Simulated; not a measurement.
# BSiH₂ (doublet): from Hartree-Fock to the top rungs at distance Si1–B2 = 6.410 Å, 6-31G

How much of the correlation energy of BSiH₂ (doublet) does each wave-function method recover here?

Program: an electronic-structure code, Gaussian basis. Level of theory: 6-31G, core rule «outside noble gas», up to 6 orbitals frozen. These are calculated values, not measurements.

The runs, in order: UHF; CCSD(T) on ROHF; CCSD(T) on UHF; BCCD(T) on ROHF; CISD; CCSDT(Q) on UHF; CCSDTQ on ROHF; CCSDTQ on UHF; CASSCF and MRCISD+Q, 3 electrons in 3 orbitals; CASSCF and NEVPT2, 3 electrons in 3 orbitals; CASSCF and MRCISD+Q, 9 electrons in 10 orbitals; CASSCF and NEVPT2, 9 electrons in 10 orbitals; Full CI; Full CI in the symmetry of the determinant.

1 further run of the same task is left out (for a known fault of the program).

**1. The system**

The geometry derives from a PBE0/def2-TZVP stationary point (not a proven minimum). One bond is set to the value named and the two fragments are kept rigid.

4 atoms, charge 0, spin multiplicity 2.

Atoms are counted from 1 here; the program's logs count them from 0.

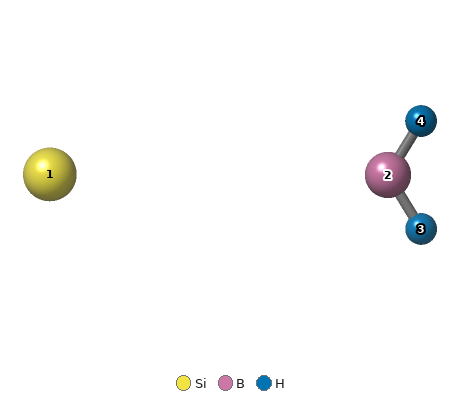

The geometry (silicon yellow, boron pink, hydrogen blue); atoms are numbered from 1 in the order of the file.

In the tables R marks a restricted open-shell determinant and U an unrestricted one; 'valence' is the active space of 9 electrons in 10 orbitals; 'pair' is the active space of 3 electrons in 3 orbitals; energies count from the table's Hartree-Fock row.

**2. UHF**

The input, in.yaml:

```yaml
crystal:
  periodic: [false, false, false]
  atoms:
    - {symbol: Si, position_ang: [0.000000, 0.000000, 5.121394]}
    - {symbol: B, position_ang: [0.000000, 0.000000, -1.288606]}
    - {symbol: H, position_ang: [0.000000, -1.025810, -1.916394]}
    - {symbol: H, position_ang: [0.000000, 1.025810, -1.916394]}
basis:
  gaussian: {orbitals: 6-31G}
magnetization: {spin_polarized: true, initial_magnetization: 1}
hamiltonian: {xc: hf}
output: {orbitals: {seedname: orbitals}}
```

The run is started by

```
$ dft run in.yaml --threads 1 --pin off --events-out ev --progress --plain --max-ram 4096MiB --backend cpu
```

What it wrote:

```text
Functional definition: HF
  name "HF"
  cite "Fock, Z. Phys. 61, 126 (1930) doi:10.1007/BF01340294"
  parent pbe
  exchange = exact_x
  correlation = 0
330 factors; integrals over basis functions are off by at most 2.7e-4 eV
mean field evaluation 1: about -8550.8863 eV, gradient 1.1e1 eV
mean field evaluation 2: about -8550.9130 eV, gradient 1.1e1 eV
mean field evaluation 4: about -8549.7223 eV, gradient 1.4e1 eV
mean field evaluation 8: about -8559.2058 eV, gradient 7.8e-1 eV
mean field evaluation 16: about -8559.2231 eV, gradient 7.4e-2 eV
mean field evaluation 32: about -8559.2263 eV, gradient 4.8e-5 eV
mean field evaluation 64: about -8559.7687 eV, gradient 1.5e-4 eV
mean field evaluation 96: about -8559.7653 eV, gradient 1.3e-3 eV
mean field evaluation 128: about -8559.7268 eV, gradient 1.3e0 eV
mean field evaluation 160: about -8559.2221 eV, gradient 1.7e-1 eV
mean field evaluation 192: about -8555.7141 eV, gradient 7.1e0 eV
mean field evaluation 224: about -8559.2212 eV, gradient 1.5e-1 eV
mean field evaluation 256: about -8557.9856 eV, gradient 5.2e-1 eV
mean field evaluation 288: about -8557.4506 eV, gradient 8.6e-1 eV
mean field evaluation 320: about -8550.2525 eV, gradient 1.1e1 eV
mean field -8559.76874160 eV, -314.5656992341 hartree, gradient 6.3e-7 eV, S^2 1.751995; 7 other end points of the search recorded, 0 dependent functions left out
reference -8559.76874160 eV, -314.5656992341 hartree; 11, 10 occupied and 15, 16 virtual orbitals, 330 factors
Total energy: -8559.76874160 eV, -314.5656992341 hartree
```

It took 0.63 s on 1 thread of AMD EPYC 7R13, shared host.

From the report: ⟨S²⟩ of the determinant 1.752 (pure doublet: 0.75). The determinant is far from a pure spin state, so its energy mixes those of several spin states (harmless only where they are near-degenerate, as at dissociation).

**3. CCSD(T) on ROHF**

in.yaml, as its differences from that of step 2:

```diff
@@ -9,4 +9,3 @@
   gaussian: {orbitals: 6-31G}
-magnetization: {spin_polarized: true, initial_magnetization: 1}
-hamiltonian: {xc: hf}
-output: {orbitals: {seedname: orbitals}}
+magnetization: {spin_polarized: false, initial_magnetization: 1}
+correlation: {method: ccsd_t, electrons: outside_noble_gas}
```

Same command.

What it wrote, shortened:

```text
Functional definition: HF
  name "HF"
  cite "Fock, Z. Phys. 61, 126 (1930) doi:10.1007/BF01340294"
  parent pbe
[...]
330 factors; integrals over basis functions are off by at most 2.7e-4 eV
[...]
mean field -8558.14512270 eV, -314.5060323402 hartree, gradient 7.4e-6 eV, S^2 0.750000; 16 other end points of the search recorded, 0 dependent functions left out
[...]
determinant -8558.14512270 eV, -314.5060323402 hartree, with singles and doubles -8560.71662664 eV, -314.6005333667 hartree
determinant -8558.14327995 eV, -314.5059646202 hartree, with singles and doubles -8560.71520701 eV, -314.6004811964 hartree
determinant -8558.13595888 eV, -314.5056955759 hartree, with singles and doubles -8560.70837550 eV, -314.6002301432 hartree
determinant -8556.30852044 eV, -314.4385384518 hartree, with singles and doubles -8559.14073632 eV, -314.5426204656 hartree
[...]
determinant -8554.90420518 eV, -314.3869308179 hartree, with singles and doubles -8560.50767782 eV, -314.5928546395 hartree
determinant -8554.90420518 eV, -314.3869308179 hartree, with singles and doubles -8561.84729882 eV, -314.6420848030 hartree
unrestricted determinant -8559.76874160 eV, -314.5656992341 hartree, S^2 1.7520
6 core orbitals not correlated: weight in the atoms' cores, before any rotation towards them, 1.000 or more for the frozen orbitals, at most 0.000 for the correlated occupied ones
reference -8555.23216430 eV, -314.3989830934 hartree; 5, 4 occupied and 15, 16 virtual orbitals, 330 factors
second order -5.38491739 eV of doubles, -0.01335137 eV of singles
cycle   1  -6.61670990 eV  change   -2.1e-6 eV  update   1.1e-6
cycle   2  -6.61670640 eV  change    3.5e-6 eV  update   1.1e-6
perturbative correction -0.06719925 eV, -0.0024695269 hartree
WARN: these amplitudes may be one of several solutions (largest doubles amplitude 0.11, level shift 9.67 eV)
Total energy: -8561.91606995 eV, -314.6446120956 hartree
```

Wall time 3.6 s (1 thread of AMD EPYC 7R13, shared host).

From the report: correlation -6.6839 eV; T1 0.333; largest double amplitude 0.11. The report flags that the cluster equations may have other roots.

**4. CCSD(T) on UHF**

in.yaml, as its differences from that of step 3:

```diff
@@ -9,3 +9,3 @@
   gaussian: {orbitals: 6-31G}
-magnetization: {spin_polarized: false, initial_magnetization: 1}
+magnetization: {spin_polarized: true, initial_magnetization: 1}
 correlation: {method: ccsd_t, electrons: outside_noble_gas}
```

Launched as before.

What it wrote, shortened:

```text
Functional definition: HF
  name "HF"
  cite "Fock, Z. Phys. 61, 126 (1930) doi:10.1007/BF01340294"
  parent pbe
[...]
330 factors; integrals over basis functions are off by at most 2.7e-4 eV
[...]
mean field -8559.76874160 eV, -314.5656992341 hartree, gradient 1.3e-9 eV, S^2 1.751995; 37 other end points of the search recorded, 0 dependent functions left out
determinant -8559.76874160 eV, -314.5656992341 hartree, with singles and doubles -8561.85296279 eV, -314.6422929501 hartree
determinant -8559.76530550 eV, -314.5655729598 hartree, with singles and doubles -8561.84892711 eV, -314.6421446418 hartree
determinant -8559.76442100 eV, -314.5655404550 hartree, with singles and doubles -8561.84808556 eV, -314.6421137154 hartree
determinant -8559.22628512 eV, -314.5457643260 hartree, with singles and doubles -8561.76641403 eV, -314.6391123420 hartree
[...]
determinant -8559.22282426 eV, -314.5456371419 hartree, with singles and doubles -8561.75805911 eV, -314.6388053044 hartree
determinant -8559.22252865 eV, -314.5456262785 hartree, with singles and doubles -8561.75797082 eV, -314.6388020598 hartree
determinant -8559.22192557 eV, -314.5456041156 hartree, with singles and doubles -8561.75721202 eV, -314.6387741741 hartree
determinant -8559.22162977 eV, -314.5455932453 hartree, with singles and doubles -8561.75712015 eV, -314.6387707979 hartree
6 core orbitals not correlated: weight in the atoms' cores, before any rotation towards them, 1.000 or more for the frozen orbitals, at most 0.000 for the correlated occupied ones
reference -8559.76874160 eV, -314.5656992341 hartree; 5, 4 occupied and 15, 16 virtual orbitals, 330 factors
second order -1.45185509 eV of doubles, -0.00000000 eV of singles
cycle   1  -2.08447819 eV  change    4.8e-7 eV  update   1.7e-6
perturbative correction -0.01973652 eV, -0.0007253036 hartree
Total energy: -8561.87295630 eV, -314.6430276981 hartree
```

It took 4.3 s on 1 thread of AMD EPYC 7R13, shared host.

From the report: ⟨S²⟩ of the determinant 1.752 (pure doublet: 0.75); correlation -2.1042 eV; T1 0.006; largest double amplitude 0.11. The determinant is far from a pure spin state, so its energy mixes those of several spin states (harmless only where they are near-degenerate, as at dissociation).

**5. BCCD(T) on ROHF**

in.yaml, as its differences from that of step 4:

```diff
@@ -9,3 +9,3 @@
   gaussian: {orbitals: 6-31G}
-magnetization: {spin_polarized: true, initial_magnetization: 1}
-correlation: {method: ccsd_t, electrons: outside_noble_gas}
+magnetization: {spin_polarized: false, initial_magnetization: 1}
+correlation: {method: bccd_t, electrons: outside_noble_gas}
```

Launched as before.

What it wrote, shortened:

```text
Functional definition: HF
  name "HF"
  cite "Fock, Z. Phys. 61, 126 (1930) doi:10.1007/BF01340294"
  parent pbe
[...]
330 factors; integrals over basis functions are off by at most 2.7e-4 eV
[...]
mean field -8558.14512270 eV, -314.5060323402 hartree, gradient 7.4e-6 eV, S^2 0.750000; 16 other end points of the search recorded, 0 dependent functions left out
[...]
determinant -8558.14512270 eV, -314.5060323402 hartree, with singles and doubles -8560.71662664 eV, -314.6005333667 hartree
determinant -8558.14327995 eV, -314.5059646202 hartree, with singles and doubles -8560.71520701 eV, -314.6004811964 hartree
determinant -8558.13595888 eV, -314.5056955759 hartree, with singles and doubles -8560.70837550 eV, -314.6002301432 hartree
determinant -8556.30852044 eV, -314.4385384518 hartree, with singles and doubles -8559.14073632 eV, -314.5426204656 hartree
[...]
determinant -8554.90420518 eV, -314.3869308179 hartree, with singles and doubles -8560.50767782 eV, -314.5928546395 hartree
determinant -8554.90420518 eV, -314.3869308179 hartree, with singles and doubles -8561.84729882 eV, -314.6420848030 hartree
unrestricted determinant -8559.76874160 eV, -314.5656992341 hartree, S^2 1.7520
6 core orbitals not correlated: weight in the atoms' cores, before any rotation towards them, 1.000 or more for the frozen orbitals, at most 0.000 for the correlated occupied ones
reference -8555.23216430 eV, -314.3989830934 hartree; 5, 4 occupied and 15, 16 virtual orbitals, 330 factors
second order -5.38491739 eV of doubles, -0.01335137 eV of singles
cycle   1  -6.86928126 eV  change   -2.5e-1 eV  update   4.9e-2
[...]
cycle  22  -6.61657588 eV  change   -1.3e-6 eV  update   2.0e-6
perturbative correction -0.01988500 eV, -0.0007307601 hartree
WARN: these amplitudes may be one of several solutions (largest doubles amplitude 0.11, level shift 9.67 eV)
Total energy: -8561.86862517 eV, -314.6428685322 hartree
```

Run time: 4.3 s. Hardware: 1 thread of AMD EPYC 7R13, shared host.

From the report: correlation -6.6365 eV; largest double amplitude 0.11. The report flags that the cluster equations may have other roots.

**6. CISD**

in.yaml, as its differences from that of step 5:

```diff
@@ -10,2 +10,2 @@
 magnetization: {spin_polarized: false, initial_magnetization: 1}
-correlation: {method: bccd_t, electrons: outside_noble_gas}
+correlation: {active_space: {ras: {orbitals: [4, 1, 15], electrons: 9, max_holes: 2, max_particles: 2}, fixed_orbitals: true}}
```

The command is unchanged.

What it wrote, shortened:

```text
Functional definition: HF
  name "HF"
  cite "Fock, Z. Phys. 61, 126 (1930) doi:10.1007/BF01340294"
  parent pbe
[...]
330 factors; integrals over basis functions are off by at most 2.7e-4 eV
[...]
mean field -8558.14512270 eV, -314.5060323402 hartree, gradient 1.9e-6 eV, S^2 0.750000; 16 other end points of the search recorded, 0 dependent functions left out
reference -8558.14512270 eV, -314.5060323402 hartree; 11, 10 occupied and 15, 16 virtual orbitals, 330 factors
state -8560.50242746 eV, -314.5926616922 hartree
Total energy: -8560.50242746 eV, -314.5926616922 hartree
```

Wall time 0.96 s (1 thread of AMD EPYC 7R13, shared host).

From the report: 2,698 determinants.

**7. CCSDT(Q) on UHF**

in.yaml, as its differences from that of step 6:

```diff
@@ -9,3 +9,3 @@
   gaussian: {orbitals: 6-31G}
-magnetization: {spin_polarized: false, initial_magnetization: 1}
-correlation: {active_space: {ras: {orbitals: [4, 1, 15], electrons: 9, max_holes: 2, max_particles: 2}, fixed_orbitals: true}}
+magnetization: {spin_polarized: true, initial_magnetization: 1}
+correlation: {method: ccsdt_q, electrons: outside_noble_gas}
```

The command is unchanged.

What it wrote, shortened:

```text
Functional definition: HF
  name "HF"
  cite "Fock, Z. Phys. 61, 126 (1930) doi:10.1007/BF01340294"
  parent pbe
[...]
524 factors; integrals over basis functions are off by at most 2.1e-7 eV
[...]
mean field -8559.76873974 eV, -314.5656991659 hartree, gradient 1.1e-10 eV, S^2 1.751995; 35 other end points of the search recorded, 0 dependent functions left out
determinant -8559.76873974 eV, -314.5656991659 hartree, with singles and doubles -8561.85295320 eV, -314.6422925976 hartree
determinant -8559.76530376 eV, -314.5655728959 hartree, with singles and doubles -8561.84891808 eV, -314.6421443096 hartree
determinant -8559.76441926 eV, -314.5655403910 hartree, with singles and doubles -8561.84807661 eV, -314.6421133865 hartree
determinant -8559.22628312 eV, -314.5457642527 hartree, with singles and doubles -8561.76641477 eV, -314.6391123690 hartree
[...]
determinant -8559.22252980 eV, -314.5456263206 hartree, with singles and doubles -8561.75796705 eV, -314.6388019209 hartree
determinant -8559.22192367 eV, -314.5456040458 hartree, with singles and doubles -8561.75720783 eV, -314.6387740202 hartree
determinant -8559.22163092 eV, -314.5455932873 hartree, with singles and doubles -8561.75711622 eV, -314.6387706536 hartree
6 core orbitals not correlated: weight in the atoms' cores, before any rotation towards them, 1.000 or more for the frozen orbitals, at most 0.000 for the correlated occupied ones
reference -8559.76873974 eV, -314.5656991659 hartree; 5, 4 occupied and 15, 16 virtual orbitals, 524 factors
second order -1.45188671 eV of doubles, -0.00000000 eV of singles
cycle   1  -1.86320503 eV  change   -4.1e-1 eV  update   5.7e-2
[...]
cycle   9  -2.11317484 eV  change   -1.3e-9 eV  update   9.2e-7
perturbative correction -0.00022986 eV, -0.0000084472 hartree
Total energy: -8561.88214444 eV, -314.6433653560 hartree
```

Wall time 12 s (1 thread of AMD EPYC 7R13, shared host).

From the report: ⟨S²⟩ of the determinant 1.752 (pure doublet: 0.75); correlation -2.1134 eV; T1 0.006; largest double amplitude 0.11. The determinant is far from a pure spin state, so its energy mixes those of several spin states (harmless only where they are near-degenerate, as at dissociation).

**8. CCSDTQ on ROHF**

in.yaml, as its differences from that of step 7:

```diff
@@ -9,3 +9,3 @@
   gaussian: {orbitals: 6-31G}
-magnetization: {spin_polarized: true, initial_magnetization: 1}
-correlation: {method: ccsdt_q, electrons: outside_noble_gas}
+magnetization: {spin_polarized: false, initial_magnetization: 1}
+correlation: {method: ccsdtq, electrons: outside_noble_gas}
```

The run is started by

```
$ dft run in.yaml --threads 2 --pin off --events-out ev --progress --plain --max-ram 24576MiB --backend cuda --devices 0, --max-vram 18GiB
```

What it wrote:

```text
Functional definition: HF
  name "HF"
  cite "Fock, Z. Phys. 61, 126 (1930) doi:10.1007/BF01340294"
  parent pbe
  exchange = exact_x
  correlation = 0
524 factors; integrals over basis functions are off by at most 2.1e-7 eV
mean field evaluation 1: about -8550.8296 eV, gradient 1.4e1 eV
mean field evaluation 2: about -8550.8267 eV, gradient 1.4e1 eV
mean field evaluation 4: about -8549.2773 eV, gradient 2.1e1 eV
mean field evaluation 8: about -8555.2331 eV, gradient 1.9e-2 eV
mean field evaluation 16: about -8557.4789 eV, gradient 8.3e0 eV
mean field evaluation 32: about -8557.6539 eV, gradient 7.7e0 eV
mean field evaluation 64: about -8558.1368 eV, gradient 1.8e-1 eV
mean field evaluation 96: about -8558.1442 eV, gradient 1.1e0 eV
mean field evaluation 128: about -8558.1451 eV, gradient 2.1e-2 eV
mean field evaluation 160: about -8552.4163 eV, gradient 3.8e0 eV
mean field evaluation 192: about -8558.1360 eV, gradient 5.7e-7 eV
mean field evaluation 224: about -8556.2810 eV, gradient 2.4e-2 eV
mean field evaluation 256: about -8558.0381 eV, gradient 2.8e0 eV
mean field evaluation 288: about -8556.3108 eV, gradient 1.7e-2 eV
mean field evaluation 320: about -8551.1324 eV, gradient 2.2e0 eV
mean field evaluation 352: about -8551.8934 eV, gradient 1.0e-1 eV
mean field evaluation 384: about -8551.7805 eV, gradient 3.5e-2 eV
mean field evaluation 416: about -8548.8919 eV, gradient 1.6e-3 eV
mean field evaluation 448: about -8549.0933 eV, gradient 3.5e-2 eV
mean field evaluation 480: about -8558.1461 eV, gradient 4.4e-1 eV
mean field evaluation 512: about -8556.2757 eV, gradient 8.1e-4 eV
mean field evaluation 544: about -8556.2684 eV, gradient 1.1e0 eV
mean field evaluation 576: about -8556.3107 eV, gradient 3.9e-2 eV
mean field -8558.14512046 eV, -314.5060322579 hartree, gradient 4.2e-6 eV, S^2 0.750000; 17 other end points of the search recorded, 0 dependent functions left out
[... 11 lines left out ...]
determinant -8558.14512046 eV, -314.5060322579 hartree, with singles and doubles -8560.71662013 eV, -314.6005331278 hartree
determinant -8558.14327767 eV, -314.5059645365 hartree, with singles and doubles -8560.71519939 eV, -314.6004809165 hartree
determinant -8558.13596015 eV, -314.5056956224 hartree, with singles and doubles -8560.70837443 eV, -314.6002301039 hartree
determinant -8556.30852191 eV, -314.4385385058 hartree, with singles and doubles -8559.14072021 eV, -314.5426198737 hartree
determinant -8556.27651422 eV, -314.4373622451 hartree, with singles and doubles -8559.12077986 eV, -314.5418870793 hartree
determinant -8556.27573076 eV, -314.4373334536 hartree, with singles and doubles -8559.12010418 eV, -314.5418622485 hartree
determinant -8555.23214735 eV, -314.3989824704 hartree, with singles and doubles -8560.54655468 eV, -314.5942833375 hartree
determinant -8555.23134585 eV, -314.3989530158 hartree, with singles and doubles -8560.54572517 eV, -314.5942528538 hartree
determinant -8558.14512046 eV, -314.5060322579 hartree, with singles and doubles -8560.72698707 eV, -314.6009141057 hartree
determinant -8558.14327767 eV, -314.5059645365 hartree, with singles and doubles -8560.72563173 eV, -314.6008642978 hartree
determinant -8558.13596015 eV, -314.5056956224 hartree, with singles and doubles -8560.71863176 eV, -314.6006070538 hartree
determinant -8555.23214735 eV, -314.3989824704 hartree, with singles and doubles -8561.84886027 eV, -314.6421421852 hartree
determinant -8555.23134585 eV, -314.3989530158 hartree, with singles and doubles -8561.84803415 eV, -314.6421118259 hartree
determinant -8555.23214735 eV, -314.3989824704 hartree, with singles and doubles -8560.54655459 eV, -314.5942833343 hartree
determinant -8555.23214735 eV, -314.3989824704 hartree, with singles and doubles -8561.84886550 eV, -314.6421423776 hartree
determinant -8554.90418991 eV, -314.3869302568 hartree, with singles and doubles -8560.50766618 eV, -314.5928542116 hartree
determinant -8554.90418991 eV, -314.3869302568 hartree, with singles and doubles -8561.84729043 eV, -314.6420844946 hartree
unrestricted determinant -8559.76873974 eV, -314.5656991659 hartree, S^2 1.7520
6 core orbitals not correlated: weight in the atoms' cores, before any rotation towards them, 1.000 or more for the frozen orbitals, at most 0.000 for the correlated occupied ones
[... 1 line left out ...]
second order -5.38499450 eV of doubles, -0.01335149 eV of singles
[... 299 lines left out ...]
the amplitudes didn't converge, or were refused; trying again from first-order amplitudes
[... 299 lines left out ...]
Error: not converged in 300 cycles: update norm 4.684e-5, energy change -8.284e-4 eV, smallest ratio of the change in the update to the step in singles and doubles: 1.3e-6
```

Wall time 3.3 min (1 × H100 (card shared with other runs) with 2 threads of AMD EPYC 7R13, shared host); peak host memory 0.87 GiB.

The run did not converge; it gives no energy for the table.

(Part 1 of 2 ends here.)
